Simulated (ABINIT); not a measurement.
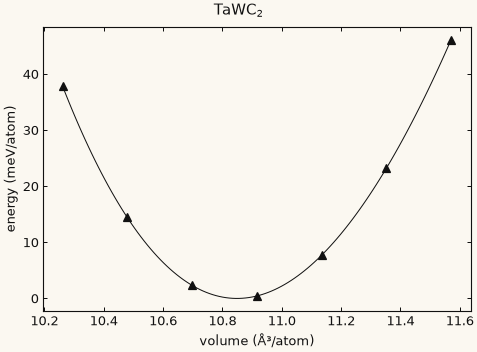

Energy against volume for TaWC₂, space group R-3m (No. 166).

A third-order Birch–Murnaghan fit gives V0 = 10.85 Å³/atom, B0 = 345 GPa and B′ = 4.3. The energy is 37.89 meV/atom at volume 10.26 Å³/atom and 46.12 meV/atom at 11.57 Å³/atom; the lowest computed point is at volume 10.92 Å³/atom (0.41 meV/atom), and no other minimum shows.

Method: plane-wave DFT, no spin polarisation; energies at scaled volumes of the given cell, shape and fractions fixed, counted from the fit's minimum, third-order Birch-Murnaghan fit (ABINIT 10.8.3). Level: PBE.

- k mesh: 10×10×10
- occupations: Fermi–Dirac
- smearing width: 0.05 eV
- potentials: JTH PAW PBE v2.0
- wave cutoff: 517 eV
- program settings: ecut fine grid 1034.03 eV

Structure:
```
CELL_PARAMETERS angstrom
1.57186 0.90751 5.10162
-1.57186 0.90751 5.10162
0.00000 -1.81502 5.10162
ATOMIC_POSITIONS crystal
W 0.00000 0.00000 0.00000
Ta 0.50000 0.50000 0.50000
C 0.25093 0.25093 0.25093
C 0.74907 0.74907 0.74907
```

Limits of the calculation: pressures at fixed basis lie under the slope of the energies; shape and atomic fractions are frozen while scaling, which makes layered, chain and framework solids too stiff.

Cost: the PBE equation of state behind this (4 atoms in its input) took 21 min on one thread of Arm Neoverse V2. The command was `abinit run.abi > log 2>&1`. The host was shared, so the time is rough.
